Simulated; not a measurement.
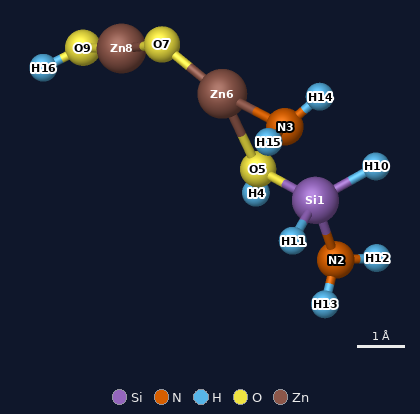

Figure 1. The input geometry (ball-and-stick view, seen at a tilt; atoms are numbered from 1 in the order of the input). Sticks mark near contacts. Bond lengths as drawn: H–N 1.01 Å, H–O 0.96 Å, H–Si 1.49 Å, N–Si 1.77 Å, N–Zn 1.92 Å, O–Si 1.73 Å and O–Zn 1.75 to 2.08 Å.

# Single-point calculation of Zn2SiN2H8O3

- system: Zn2SiN2H8O3
- method: RKS PBE0-D4/def2-TZVPP

The geometry is the reactant side of a reaction. The reaction was set up to form Si1–O5 and N2–H4 and to break Si1–N2 and H4–O5 (atoms counted from 1 in the order of the input); sticks are drawn by distance alone. The geometry comes from this level: PBE0-D4/def2-TZVP.

## Log
```
Functional definition: PBE0
  name "PBE0"
  cite "Adamo & Barone, J. Chem. Phys. 110, 6158 (1999) doi:10.1063/1.478522"
  cite "Perdew, Burke & Ernzerhof, Phys. Rev. Lett. 77, 3865 (1996) doi:10.1103/PhysRevLett.77.3865"
  parent pbe
  parameter a = 0.25
  parameter kappa = 0.804
  parameter beta = 0.06672455060314922
  exchange = (1 - a)*pbe_x(kappa = kappa, mu = beta*pi^2/3) + a*exact_x
  correlation = pbe_c(beta = beta)
2694 factors; their error is unknown
mean field evaluation 1: about -113921.7723 eV, gradient 1.3e2 eV
mean field evaluation 2: about -113833.2565 eV, gradient 2.5e2 eV
mean field evaluation 4: about -113949.5470 eV, gradient 2.1e1 eV
mean field evaluation 8: about -113950.2734 eV, gradient 4.8e-1 eV
mean field evaluation 16: about -113950.4753 eV, gradient 4.8e-3 eV
mean field -113950.47525427 eV, -4187.6027271881 hartree, gradient 1.9e-5 eV, S^2 0.000000; 0 other end points of the search recorded, 0 dependent functions left out
reference -113950.47530408 eV, -4187.6027290188 hartree; 60, 60 occupied and 377, 377 virtual orbitals, 2694 factors
Total energy: -113950.81300725 eV, -4187.6151393812 hartree
```

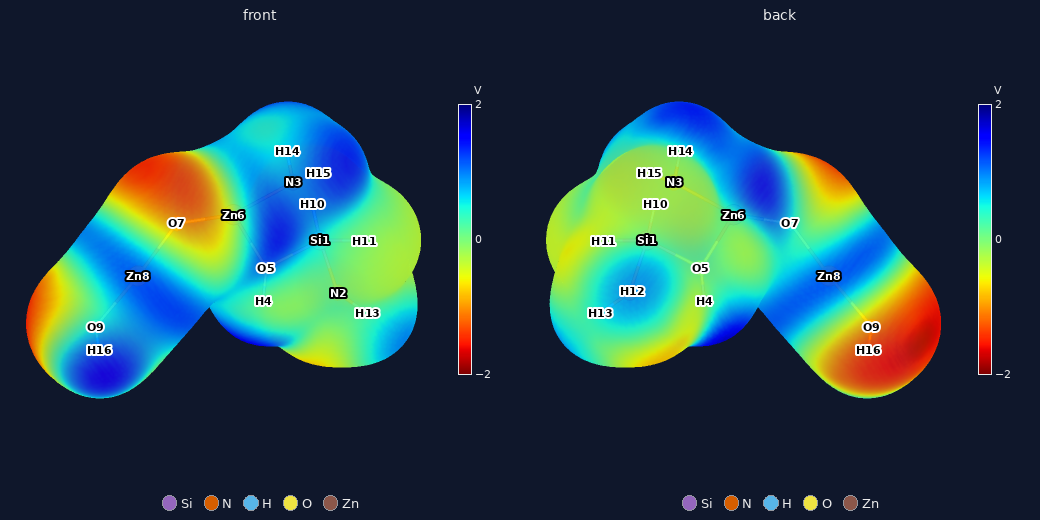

Figure 2. The molecular electrostatic potential painted on the density surface at 0.001 e/bohr³, seen at a tilt and from behind; red is negative and blue positive.

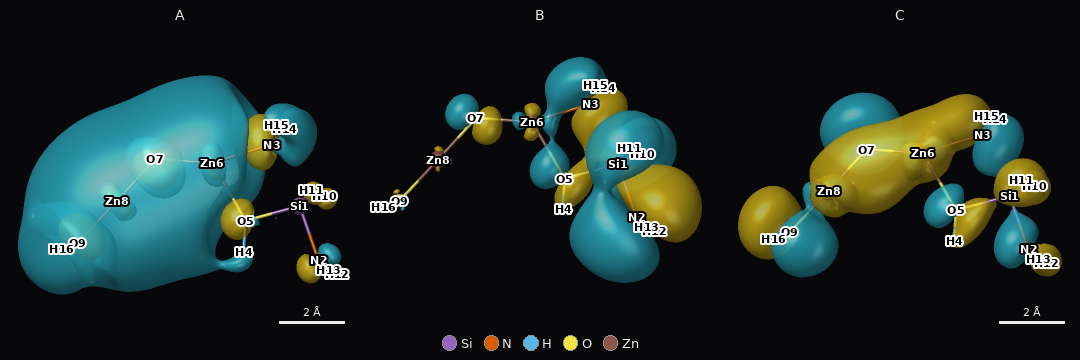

Figure 3. Three frontier orbitals at ±0.04 Å⁻³ᐟ² (yellow and cyan are the two phases). C is the HOMO−1 (−7.70 eV). It lies mainly on O7 (50 %), O9 (20 %), Zn8 (10 %) and Zn6 (10 %). B is the HOMO (−6.62 eV). A is the LUMO (−1.03 eV). Its weight (Hirshfeld) is mainly on Zn8 (40 %), Zn6 (25 %), O7 (10 %) and O9 (10 %). The HOMO–LUMO gap is 5.59 eV between the orbital energies.

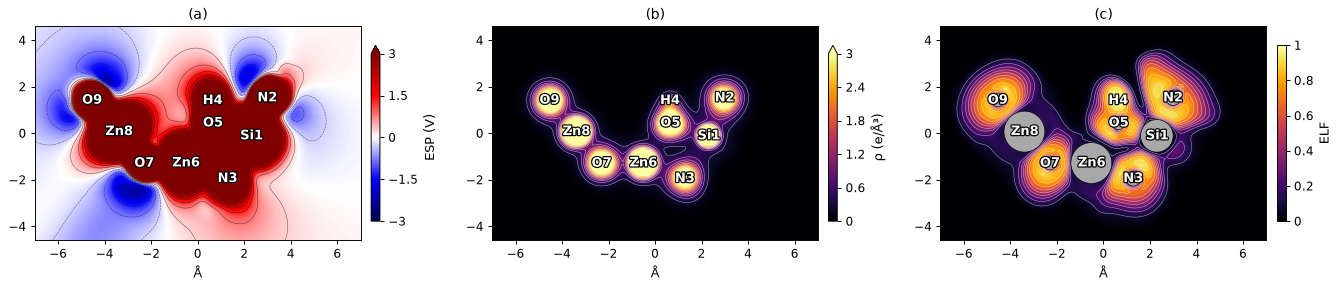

Figure 4. (a) molecular electrostatic potential; (b) total electron density; (c) electron localisation function on the plane of atoms Zn6, O7 and Zn8. Grey discs, where drawn, cover atomic cores. Zn–O (1.75 Å): ρ at the midpoint is about 0.99 e/Å³; the ELF peaks at about 0.80 in the valence shell of O, 0.5 Å from its nucleus, and is about 0.20 at the midpoint. Zn–N (1.92 Å): ρ at the midpoint is about 0.74 e/Å³; the ELF peaks at about 0.90 in the valence shell of N, 0.6 Å from its nucleus, and is about 0.25 at the midpoint. O–H (0.96 Å): ρ is about 3.8 e/Å³ halfway, with its minimum of 2.5 e/Å³ about 0.8 Å from O; the ELF climbs to about 1 towards the hydrogen, as it does in any bond to H; a covalent bond by its length.

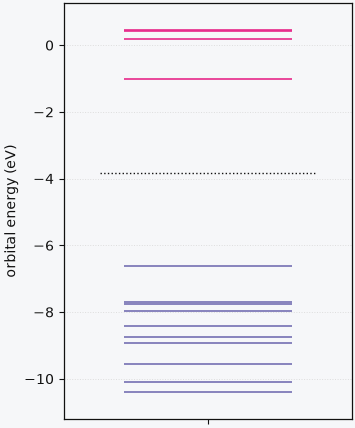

Figure 5. Orbital energies near the frontier; the dotted line parts filled from empty levels, and levels within 0.02 eV of each other stand side by side. Highest filled −6.62 eV, lowest empty −1.03 eV, 5.59 eV apart.

The run was set up as follows.

## Input
```yaml
crystal:
  periodic: [false, false, false]
  atoms:
    - {symbol: Si, position_ang: [-1.391871, 0.629771, -0.974492]}
    - {symbol: N, position_ang: [-1.264721, 0.100616, -2.659466]}
    - {symbol: N, position_ang: [-1.367442, 1.148643, 1.058612]}
    - {symbol: H, position_ang: [0.432642, -0.650989, -1.211745]}
    - {symbol: O, position_ang: [0.046605, -0.188919, -0.460478]}
    - {symbol: Zn, position_ang: [0.227410, 0.208666, 1.573974]}
    - {symbol: O, position_ang: [1.536926, -0.404612, 2.613789]}
    - {symbol: Zn, position_ang: [2.892261, -1.418349, 2.172688]}
    - {symbol: O, position_ang: [4.217036, -2.533584, 1.794990]}
    - {symbol: H, position_ang: [-2.672259, -0.062788, -0.643532]}
    - {symbol: H, position_ang: [-1.240240, 2.095611, -1.213749]}
    - {symbol: H, position_ang: [-1.917643, -0.576979, -3.019860]}
    - {symbol: H, position_ang: [-1.027567, 0.768952, -3.375294]}
    - {symbol: H, position_ang: [-2.207175, 0.839870, 1.535912]}
    - {symbol: H, position_ang: [-1.321833, 2.152988, 1.191126]}
    - {symbol: H, position_ang: [5.057773, -2.108897, 1.617424]}
basis:
  gaussian: {orbitals: def2-TZVPP}
hamiltonian: {xc: pbe0, dispersion: d4}
output: {orbitals: {seedname: orbitals}}
```

Run as:
```bash
dft run in.yaml --threads 5 --pin off --events-out ev --progress --plain --max-ram 66560MiB --backend cuda --devices 0, --max-vram 37GiB
```

## Key numbers

| quantity | value |
| --- | --- |
| outcome | converged |
| total energy | −113950.8130 eV |
| mean-field energy | −113950.4753 eV |
| dispersion energy | −0.3377 eV |
| SCF solution under orbital rotations | stable |
| HOMO | −6.62 eV |
| LUMO | −1.03 eV |
| hardware | 5 CPU threads and a GPU, shared host |
| wall time | 7 s (CPU time 4.4 s; the host was busy) |
| peak memory | 1.1 GiB |

Hardware: one NVIDIA H100 GPU, with 5 threads of AMD EPYC 7R13. The machine and GPU were shared, and the program was a development build.
